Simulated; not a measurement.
# A breaking trace: apex to apex contact, between Ag (111) faces with pyramids, part 3 of 7

Aim: conductance and force as the electrodes are drawn apart.

The experiment to be reproduced. At 4.2 K the conductance histogram of silver contacts is dominated by one sharp peak at 1 G0 (Thijssen et al., Phys. Rev. Lett. (2006), arXiv:cond-mat/0509376).

DFT PBE, plane waves, PAW; relaxation of a junction, electrodes held but for their tips (the session's first sound run).

So far, conductance of the junction (G₀): step 3 (transmission between the leads, displacement 0 Å) 0.965.

**5. The open system, displacement 0.3 Å**

This step: DFT PBE, plane waves, PAW; transmission of a junction between electrodes.

The transmission is computed for this geometry in the same way.

The input, input.yaml:

```yaml
crystal:
  lattice:
    - [8.8034794258, 0.0, 0.0]
    - [4.4017397129, 7.6240368244, 0.0]
    - [0.0, 0.0, 24.1696358756]
  atoms:
    - { symbol: Ag, position: [0.722222222, 0.722222222, -2.0e-10] }
    - { symbol: Ag, position: [0.722222222, 0.055555556, -2.0e-10] }
    - { symbol: Ag, position: [0.722222222, 0.388888889, -2.0e-10] }
    - { symbol: Ag, position: [0.055555556, 0.722222222, -2.0e-10] }
    - { symbol: Ag, position: [0.0555555557, 0.0555555557, -2.0e-10] }
    - { symbol: Ag, position: [0.0555555557, 0.3888888887, -2.0e-10] }
    - { symbol: Ag, position: [0.388888889, 0.722222222, -2.0e-10] }
    - { symbol: Ag, position: [0.3888888887, 0.0555555557, -2.0e-10] }
    - { symbol: Ag, position: [0.388888889, 0.388888889, -2.0e-10] }
    - { symbol: Ag, position: [0.8333333333, 0.8333333333, 0.0991327973] }
    - { symbol: Ag, position: [0.833333333, 0.166666667, 0.0991327973] }
    - { symbol: Ag, position: [0.833333333, 0.5, 0.0991327973] }
    - { symbol: Ag, position: [0.166666667, 0.833333333, 0.0991327973] }
    - { symbol: Ag, position: [0.1666666667, 0.1666666667, 0.0991327973] }
    - { symbol: Ag, position: [0.166666667, 0.5, 0.0991327973] }
    - { symbol: Ag, position: [0.5, 0.833333333, 0.0991327973] }
    - { symbol: Ag, position: [0.5, 0.166666667, 0.0991327973] }
    - { symbol: Ag, position: [0.5, 0.5, 0.0991327973] }
    - { symbol: Ag, position: [0.9444444443, 0.9444444443, 0.1982655948] }
    - { symbol: Ag, position: [0.944444444, 0.277777778, 0.1982655948] }
    - { symbol: Ag, position: [0.9444444443, 0.6111111113, 0.1982655948] }
    - { symbol: Ag, position: [0.277777778, 0.944444444, 0.1982655948] }
    - { symbol: Ag, position: [0.277777778, 0.277777778, 0.1982655948] }
    - { symbol: Ag, position: [0.277777778, 0.611111111, 0.1982655948] }
    - { symbol: Ag, position: [0.6111111113, 0.9444444443, 0.1982655948] }
    - { symbol: Ag, position: [0.611111111, 0.277777778, 0.1982655948] }
    - { symbol: Ag, position: [0.611111111, 0.611111111, 0.1982655948] }
    - { symbol: Ag, position: [0.3921068982, 0.3921068982, 0.293396964] }
    - { symbol: Ag, position: [0.7157862035, 0.3921068982, 0.293396964] }
    - { symbol: Ag, position: [0.3921068982, 0.7157862035, 0.293396964] }
    - { symbol: Ag, position: [0.5, 0.5, 0.3915513208] }
    - { symbol: Ag, position: [0.5, 0.5, 0.5093158818] }
    - { symbol: Ag, position: [0.6078931018, 0.6078931018, 0.6074702386] }
    - { symbol: Ag, position: [0.2842137965, 0.6078931018, 0.6074702386] }
    - { symbol: Ag, position: [0.6078931018, 0.2842137965, 0.6074702386] }
    - { symbol: Ag, position: [0.388888889, 0.388888889, 0.7026016078] }
    - { symbol: Ag, position: [0.388888889, 0.722222222, 0.7026016078] }
    - { symbol: Ag, position: [0.3888888887, 0.0555555557, 0.7026016078] }
    - { symbol: Ag, position: [0.722222222, 0.388888889, 0.7026016078] }
    - { symbol: Ag, position: [0.722222222, 0.722222222, 0.7026016078] }
    - { symbol: Ag, position: [0.722222222, 0.055555556, 0.7026016078] }
    - { symbol: Ag, position: [0.0555555557, 0.3888888887, 0.7026016078] }
    - { symbol: Ag, position: [0.055555556, 0.722222222, 0.7026016078] }
    - { symbol: Ag, position: [0.0555555557, 0.0555555557, 0.7026016078] }
    - { symbol: Ag, position: [0.5, 0.5, 0.8017344053] }
    - { symbol: Ag, position: [0.5, 0.833333333, 0.8017344053] }
    - { symbol: Ag, position: [0.5, 0.166666667, 0.8017344053] }
    - { symbol: Ag, position: [0.833333333, 0.5, 0.8017344053] }
    - { symbol: Ag, position: [0.8333333333, 0.8333333333, 0.8017344053] }
    - { symbol: Ag, position: [0.833333333, 0.166666667, 0.8017344053] }
    - { symbol: Ag, position: [0.166666667, 0.5, 0.8017344053] }
    - { symbol: Ag, position: [0.166666667, 0.833333333, 0.8017344053] }
    - { symbol: Ag, position: [0.1666666667, 0.1666666667, 0.8017344053] }
    - { symbol: Ag, position: [0.611111111, 0.611111111, 0.9008672028] }
    - { symbol: Ag, position: [0.6111111113, 0.9444444443, 0.9008672028] }
    - { symbol: Ag, position: [0.611111111, 0.277777778, 0.9008672028] }
    - { symbol: Ag, position: [0.9444444443, 0.6111111113, 0.9008672028] }
    - { symbol: Ag, position: [0.9444444443, 0.9444444443, 0.9008672028] }
    - { symbol: Ag, position: [0.944444444, 0.277777778, 0.9008672028] }
    - { symbol: Ag, position: [0.277777778, 0.611111111, 0.9008672028] }
    - { symbol: Ag, position: [0.277777778, 0.944444444, 0.9008672028] }
    - { symbol: Ag, position: [0.277777778, 0.277777778, 0.9008672028] }
kpoints:
  mp_grid: { grid: [4, 4, 1] }
scf:
  occupations: { method: fermi_dirac, width: 0.1 }
hamiltonian:
  xc: pbe
output:
  transmission:
    leads: [[53, 0]]
    e_range: [-0.42, 0.42]
    de: 0.035
    kmesh: [4, 4]
  write_potential: true
  write_density: true
  volumetric_format: npy
```

Run with:

```sh
$ dft run input.yaml --threads 16 --pin off --max-ram 61440MiB --backend cuda --events-out ev --progress --plain --runs-dir out --max-vram 78GiB
```

Numbers of over 12 decimals in the logs are rounded to 6 here.

Log:

```text
[...]
Crystal: 62 atoms, lattice volume = 1622.219 Å³
Basis set: ecut = 420 eV, 31659 PW (Γ)
Bands: 707, of which v1, the nominal top of the filled ones, is band 589 counted from 1 (588 counted from 0)
Symmetry: 12 space group operations
[...]
k-points: 4 of 16
[...]
SCF iter   1: F=—  HF=-470604.781465 eV  |F-HF|=—  |Δ(HF+E_count)|=         —  Δρ=1.67e-3  dr2=3.75e-1  ethr=1.77e-3  ⟨swp⟩=5.0  Hψ=9445  notcnv=0  defer=331
[...]
SCF iter   8: F=-470604.777373 eV  HF=-470604.777373 eV  |F-HF|=3.53e-8  |Δ(HF+E_count)|=   3.25e-7  Δρ=2.11e-6  dr2=7.36e-8  ethr=8.49e-12  ⟨swp⟩=12.8  Hψ=13708  notcnv=0
SCF 1 converged in 8 iterations: F = -470604.777373 eV  dr2 = 7.36e-8
[...]
transmission: 18 of 120 steps passed
transmission: 26 of 120 steps passed
[...]
transmission: 120 of 120 steps passed
[...]
SCF converged after 8 iterations
[...]
--- Transmission ---
  basis      : 583 plane waves across, 30 finite elements along
  points     : 4, standing for a mesh of 4 x 4
  on the GPU : 4 of these points
[...]
filled         : 9.4 meV over the level at which it is neutral
    channels       : 7.687500e0 a spin
[...]
junction   : crystal 0 to crystal 0, -0.50 to 21.27 Å
    transmission   : 9.478382e-1 a spin
[...]
resistance     : 7.9717e-3 Ω µm² beyond half of each lead's own
```

It took 47 s on 1 × NVIDIA GB200 with 16 threads of Arm Neoverse V2, shared host; peak memory 5.9 GiB; 5.2 min of CPU time.

Numbers from this step:

```
energy at zero smearing                                      : -470604.4302 eV
transmission at the energy nearest the Fermi level, one spin : 0.9478
step of the lead's Hamiltonian                               : 24.2 meV
conductance of the junction                                  : 0.9515 G₀
conductance of the bulk lead, a 3×3 cell, mean over the mesh : 7.649 G₀
```

Transmission, one spin against energy, zero at the Fermi level:

```tsv
energy (eV)	transmission, one spin
-0.420	0.946
-0.385	0.95
-0.350	0.957
-0.315	0.953
-0.280	0.939
-0.210	0.929
-0.175	0.932
-0.140	0.935
-0.070	0.992
-0.035	0.957
0.000	0.948
0.035	0.944
0.070	0.942
0.140	0.935
0.175	0.909
0.210	0.917
0.280	0.962
0.315	0.865
0.385	0.781
0.420	0.770
```

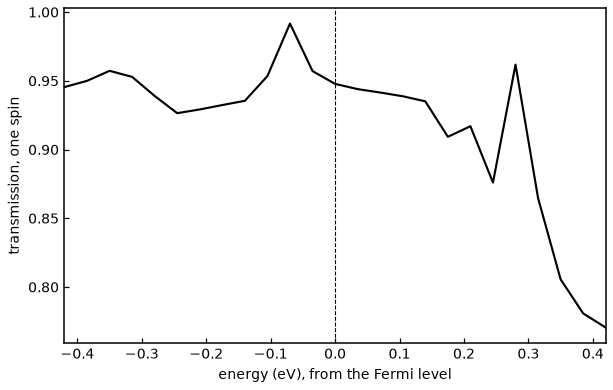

Transmission, one spin against energy.

The conductance is 0.951 G₀. The conductance is 0.99 times that of the last run that gave one. The lead's Hamiltonian steps by 24.2 meV, which the program lets pass, though it counts in the error estimate. The largest term of the program's error estimate is 27 %, from the k-mesh.

**6. Relaxing the junction, displacement 0.6 Å**

This step: DFT PBE, plane waves, PAW; relaxation of a junction, electrodes held but for their tips.

The electrodes are moved to a displacement of 0.6 Å, starting from the last relaxed geometry, with the added length put in thirds behind each tip atom and into one gap between the tips; the free atoms then relax.

The cell differs from the one that the last finished run ended in (c 24.170 → 24.470 Å).

The input, input.yaml:

```yaml
crystal:
  lattice:
    - [8.8034794258, 0.0, 0.0]
    - [4.4017397129, 7.6240368244, 0.0]
    - [0.0, 0.0, 24.4696358756]
  atoms:
    - { symbol: Ag, position: [0.722222222, 0.722222222, 0.0] }
    - { symbol: Ag, position: [0.722222222, 0.055555556, 0.0] }
    - { symbol: Ag, position: [0.722222222, 0.388888889, 0.0] }
    - { symbol: Ag, position: [0.055555556, 0.722222222, 0.0] }
    - { symbol: Ag, position: [0.055555556, 0.055555556, 0.0] }
    - { symbol: Ag, position: [0.055555556, 0.388888889, 0.0] }
    - { symbol: Ag, position: [0.388888889, 0.722222222, 0.0] }
    - { symbol: Ag, position: [0.388888889, 0.055555556, 0.0] }
    - { symbol: Ag, position: [0.388888889, 0.388888889, 0.0] }
    - { symbol: Ag, position: [0.833333333, 0.833333333, 0.09791742] }
    - { symbol: Ag, position: [0.833333333, 0.166666667, 0.09791742] }
    - { symbol: Ag, position: [0.833333333, 0.5, 0.09791742] }
    - { symbol: Ag, position: [0.166666667, 0.833333333, 0.09791742] }
    - { symbol: Ag, position: [0.166666667, 0.166666667, 0.09791742] }
    - { symbol: Ag, position: [0.166666667, 0.5, 0.09791742] }
    - { symbol: Ag, position: [0.5, 0.833333333, 0.09791742] }
    - { symbol: Ag, position: [0.5, 0.166666667, 0.09791742] }
    - { symbol: Ag, position: [0.5, 0.5, 0.09791742] }
    - { symbol: Ag, position: [0.944444444, 0.944444444, 0.19583484] }
    - { symbol: Ag, position: [0.944444444, 0.277777778, 0.19583484] }
    - { symbol: Ag, position: [0.944444444, 0.611111111, 0.19583484] }
    - { symbol: Ag, position: [0.277777778, 0.944444444, 0.19583484] }
    - { symbol: Ag, position: [0.277777778, 0.277777778, 0.19583484] }
    - { symbol: Ag, position: [0.277777778, 0.611111111, 0.19583484] }
    - { symbol: Ag, position: [0.611111111, 0.944444444, 0.19583484] }
    - { symbol: Ag, position: [0.611111111, 0.277777778, 0.19583484] }
    - { symbol: Ag, position: [0.611111111, 0.611111111, 0.19583484] }
    - { symbol: Ag, position: [0.392106898, 0.392106898, 0.28979989] }
    - { symbol: Ag, position: [0.715786204, 0.392106898, 0.28979989] }
    - { symbol: Ag, position: [0.392106898, 0.715786204, 0.28979989] }
    - { symbol: Ag, position: [0.5, 0.5, 0.390837563] }
    - { symbol: Ag, position: [0.5, 0.5, 0.511245017] }
    - { symbol: Ag, position: [0.607893102, 0.607893102, 0.61228269] }
    - { symbol: Ag, position: [0.284213796, 0.607893102, 0.61228269] }
    - { symbol: Ag, position: [0.607893102, 0.284213796, 0.61228269] }
    - { symbol: Ag, position: [0.388888889, 0.388888889, 0.70624774] }
    - { symbol: Ag, position: [0.388888889, 0.722222222, 0.70624774] }
    - { symbol: Ag, position: [0.388888889, 0.055555556, 0.70624774] }
    - { symbol: Ag, position: [0.722222222, 0.388888889, 0.70624774] }
    - { symbol: Ag, position: [0.722222222, 0.722222222, 0.70624774] }
    - { symbol: Ag, position: [0.722222222, 0.055555556, 0.70624774] }
    - { symbol: Ag, position: [0.055555556, 0.388888889, 0.70624774] }
    - { symbol: Ag, position: [0.055555556, 0.722222222, 0.70624774] }
    - { symbol: Ag, position: [0.055555556, 0.055555556, 0.70624774] }
    - { symbol: Ag, position: [0.5, 0.5, 0.80416516] }
    - { symbol: Ag, position: [0.5, 0.833333333, 0.80416516] }
    - { symbol: Ag, position: [0.5, 0.166666667, 0.80416516] }
    - { symbol: Ag, position: [0.833333333, 0.5, 0.80416516] }
    - { symbol: Ag, position: [0.833333333, 0.833333333, 0.80416516] }
    - { symbol: Ag, position: [0.833333333, 0.166666667, 0.80416516] }
    - { symbol: Ag, position: [0.166666667, 0.5, 0.80416516] }
    - { symbol: Ag, position: [0.166666667, 0.833333333, 0.80416516] }
    - { symbol: Ag, position: [0.166666667, 0.166666667, 0.80416516] }
    - { symbol: Ag, position: [0.611111111, 0.611111111, 0.90208258] }
    - { symbol: Ag, position: [0.611111111, 0.944444444, 0.90208258] }
    - { symbol: Ag, position: [0.611111111, 0.277777778, 0.90208258] }
    - { symbol: Ag, position: [0.944444444, 0.611111111, 0.90208258] }
    - { symbol: Ag, position: [0.944444444, 0.944444444, 0.90208258] }
    - { symbol: Ag, position: [0.944444444, 0.277777778, 0.90208258] }
    - { symbol: Ag, position: [0.277777778, 0.611111111, 0.90208258] }
    - { symbol: Ag, position: [0.277777778, 0.944444444, 0.90208258] }
    - { symbol: Ag, position: [0.277777778, 0.277777778, 0.90208258] }
kpoints:
  mp_grid: { grid: [2, 2, 1] }
scf:
  occupations: { method: fermi_dirac, width: 0.1 }
hamiltonian:
  xc: pbe
relax:
  constraints:
    - { sites: [0, 1, 2, 3, 4, 5, 6, 7, 8, 9, 10, 11, 12, 13, 14, 15, 16, 17, 18, 19, 20, 21, 22, 23, 24, 25, 26, 35, 36, 37, 38, 39, 40, 41, 42, 43, 44, 45, 46, 47, 48, 49, 50, 51, 52, 53, 54, 55, 56, 57, 58, 59, 60, 61] }
  f_tol: 0.05
  max_steps: 45
```

Log:

```text
[...]
Crystal: 62 atoms, lattice volume = 1642.354 Å³
Basis set: ecut = 420 eV, 32091 PW (Γ), exchange–correlation on 120×120×360 points (8 copies of the dense FFT grid, shifted against one another)
Bands: 707, of which v1, the nominal top of the filled ones, is band 589 counted from 1 (588 counted from 0)
Symmetry: 12 space group operations
[...]
k-points: 2 of 4
[...]
- { symbol: Ag, position: [0.722222, 0.388888889, 0.0] }
    - { symbol: Ag, position: [0.055556, 0.722222222, 0.0] }
    - { symbol: Ag, position: [0.055556, 0.055556, 0.0] }
    - { symbol: Ag, position: [0.055556, 0.388889, 0.0] }
    - { symbol: Ag, position: [0.388889, 0.722222222, 0.0] }
    - { symbol: Ag, position: [0.388889, 0.055556, 0.0] }
[...]
- { symbol: Ag, position: [0.944444, 0.277777778, 0.902083] }
    - { symbol: Ag, position: [0.277778, 0.611111111, 0.902083] }
    - { symbol: Ag, position: [0.277778, 0.944444444, 0.902083] }
    - { symbol: Ag, position: [0.277778, 0.277777778, 0.902083] }
[key lines of the parts left out:]
SCF converged after 6 iterations
```

Run time: 3.2 s. Hardware: 1 × NVIDIA GB200 with 16 threads; peak memory 1.6 GiB.

Relaxation path:

```tsv
step	energy less that of the first step (eV)	largest force component (eV/Å)
1	0.0000	0.1369
2	-0.0078	0.0788
3	-0.0096	0.0279
```

The run keeps the 12 symmetry operations that it works with, so distortions that break them were not tested.

The atoms that moved most (Å):

```tsv
atom	dx	dy	dz	length
Ag31	0.000	0.000	-0.023	0.023
Ag32	0.000	0.000	0.023	0.023
Ag29	-0.008	0.005	0.018	0.020
Ag30	0.000	-0.009	0.018	0.020
Ag28	0.008	0.005	0.018	0.020
Ag33	-0.008	-0.005	-0.018	0.020
Ag35	0.000	0.009	-0.018	0.020
Ag34	0.008	-0.005	-0.018	0.020
```

The largest force component on a free atom ends at 0.028 eV/Å, under the limit of 0.05. The apex atoms end 2.99 Å apart.

**7. Transmission, displacement 0.6 Å**

This step: DFT PBE, plane waves, PAW; transmission of a junction between electrodes.

The transmission is computed for this geometry in the same way.

The input, input.yaml:

```yaml
crystal:
  lattice:
    - [8.8034794258, 0.0, 0.0]
    - [4.4017397129, 7.6240368244, 0.0]
    - [0.0, 0.0, 24.4696358756]
  atoms:
    - { symbol: Ag, position: [0.722222222, 0.722222222, 0.0] }
    - { symbol: Ag, position: [0.722222222, 0.055555556, 0.0] }
    - { symbol: Ag, position: [0.722222222, 0.388888889, 0.0] }
    - { symbol: Ag, position: [0.055555556, 0.722222222, 0.0] }
    - { symbol: Ag, position: [0.0555555557, 0.0555555557, 0.0] }
    - { symbol: Ag, position: [0.0555555557, 0.3888888887, 0.0] }
    - { symbol: Ag, position: [0.388888889, 0.722222222, 0.0] }
    - { symbol: Ag, position: [0.3888888887, 0.0555555557, 0.0] }
    - { symbol: Ag, position: [0.388888889, 0.388888889, 0.0] }
    - { symbol: Ag, position: [0.8333333333, 0.8333333333, 0.09791742] }
    - { symbol: Ag, position: [0.833333333, 0.166666667, 0.09791742] }
    - { symbol: Ag, position: [0.833333333, 0.5, 0.09791742] }
    - { symbol: Ag, position: [0.166666667, 0.833333333, 0.09791742] }
    - { symbol: Ag, position: [0.1666666667, 0.1666666667, 0.09791742] }
    - { symbol: Ag, position: [0.166666667, 0.5, 0.09791742] }
    - { symbol: Ag, position: [0.5, 0.833333333, 0.09791742] }
    - { symbol: Ag, position: [0.5, 0.166666667, 0.09791742] }
    - { symbol: Ag, position: [0.5, 0.5, 0.09791742] }
    - { symbol: Ag, position: [0.9444444443, 0.9444444443, 0.19583484] }
    - { symbol: Ag, position: [0.944444444, 0.277777778, 0.19583484] }
    - { symbol: Ag, position: [0.9444444443, 0.6111111113, 0.19583484] }
    - { symbol: Ag, position: [0.277777778, 0.944444444, 0.19583484] }
    - { symbol: Ag, position: [0.277777778, 0.277777778, 0.19583484] }
    - { symbol: Ag, position: [0.277777778, 0.611111111, 0.19583484] }
    - { symbol: Ag, position: [0.6111111113, 0.9444444443, 0.19583484] }
    - { symbol: Ag, position: [0.611111111, 0.277777778, 0.19583484] }
    - { symbol: Ag, position: [0.611111111, 0.611111111, 0.19583484] }
    - { symbol: Ag, position: [0.3927058248, 0.3927058248, 0.2905246644] }
    - { symbol: Ag, position: [0.7145883503, 0.3927058248, 0.2905246644] }
    - { symbol: Ag, position: [0.3927058248, 0.7145883503, 0.2905246644] }
    - { symbol: Ag, position: [0.5, 0.5, 0.389896328] }
    - { symbol: Ag, position: [0.5, 0.5, 0.512186252] }
    - { symbol: Ag, position: [0.6072941752, 0.6072941752, 0.6115579156] }
    - { symbol: Ag, position: [0.2854116497, 0.6072941752, 0.6115579156] }
    - { symbol: Ag, position: [0.6072941752, 0.2854116497, 0.6115579156] }
    - { symbol: Ag, position: [0.388888889, 0.388888889, 0.70624774] }
    - { symbol: Ag, position: [0.388888889, 0.722222222, 0.70624774] }
    - { symbol: Ag, position: [0.3888888887, 0.0555555557, 0.70624774] }
    - { symbol: Ag, position: [0.722222222, 0.388888889, 0.70624774] }
    - { symbol: Ag, position: [0.722222222, 0.722222222, 0.70624774] }
    - { symbol: Ag, position: [0.722222222, 0.055555556, 0.70624774] }
    - { symbol: Ag, position: [0.0555555557, 0.3888888887, 0.70624774] }
    - { symbol: Ag, position: [0.055555556, 0.722222222, 0.70624774] }
    - { symbol: Ag, position: [0.0555555557, 0.0555555557, 0.70624774] }
    - { symbol: Ag, position: [0.5, 0.5, 0.80416516] }
    - { symbol: Ag, position: [0.5, 0.833333333, 0.80416516] }
    - { symbol: Ag, position: [0.5, 0.166666667, 0.80416516] }
    - { symbol: Ag, position: [0.833333333, 0.5, 0.80416516] }
    - { symbol: Ag, position: [0.8333333333, 0.8333333333, 0.80416516] }
    - { symbol: Ag, position: [0.833333333, 0.166666667, 0.80416516] }
    - { symbol: Ag, position: [0.166666667, 0.5, 0.80416516] }
    - { symbol: Ag, position: [0.166666667, 0.833333333, 0.80416516] }
    - { symbol: Ag, position: [0.1666666667, 0.1666666667, 0.80416516] }
    - { symbol: Ag, position: [0.611111111, 0.611111111, 0.90208258] }
    - { symbol: Ag, position: [0.6111111113, 0.9444444443, 0.90208258] }
    - { symbol: Ag, position: [0.611111111, 0.277777778, 0.90208258] }
    - { symbol: Ag, position: [0.9444444443, 0.6111111113, 0.90208258] }
    - { symbol: Ag, position: [0.9444444443, 0.9444444443, 0.90208258] }
    - { symbol: Ag, position: [0.944444444, 0.277777778, 0.90208258] }
    - { symbol: Ag, position: [0.277777778, 0.611111111, 0.90208258] }
    - { symbol: Ag, position: [0.277777778, 0.944444444, 0.90208258] }
    - { symbol: Ag, position: [0.277777778, 0.277777778, 0.90208258] }
kpoints:
  mp_grid: { grid: [4, 4, 1] }
scf:
  occupations: { method: fermi_dirac, width: 0.1 }
hamiltonian:
  xc: pbe
output:
  transmission:
    leads: [[53, 0]]
    e_range: [-0.42, 0.42]
    de: 0.035
    kmesh: [4, 4]
  write_potential: true
  write_density: true
  volumetric_format: npy
```

Log:

```text
[...]
Crystal: 62 atoms, lattice volume = 1642.354 Å³
Basis set: ecut = 420 eV, 32091 PW (Γ)
Bands: 707, of which v1, the nominal top of the filled ones, is band 589 counted from 1 (588 counted from 0)
Symmetry: 12 space group operations
[...]
k-points: 4 of 16
[...]
transmission: 124 of 124 steps passed
[...]
SCF converged after 8 iterations
[...]
--- Transmission ---
  basis      : 583 plane waves across, 31 finite elements along
  points     : 4, standing for a mesh of 4 x 4
  on the GPU : 4 of these points
[...]
filled         : 9.7 meV over the level at which it is neutral
    channels       : 7.687500e0 a spin
[...]
junction   : crystal 0 to crystal 0, -0.50 to 21.57 Å
    transmission   : 9.382150e-1 a spin
[...]
resistance     : 8.0822e-3 Ω µm² beyond half of each lead's own
```

Elapsed: 54 s, on 1 × NVIDIA GB200 with 16 threads; peak memory 5.7 GiB; 5.9 min of CPU time.

The conductance is 0.940 G₀. The conductance is 0.99 times that of the last run that gave one. The lead's Hamiltonian steps by 24.3 meV, which the program lets pass, though it counts in the error estimate. The largest term of the program's error estimate is 34 %, from the k-mesh.

[end of part 3 of 7]

[Logs are printed without paths, hosts, clocks, repeated set-up lines and the standing remarks that a program may print on its own settings, such as how far it seeks lower states.]

[Hosts, paths, dates, database ids (printed as entryN), source tags and the programs' standing remarks are cut or masked in the printed files.]
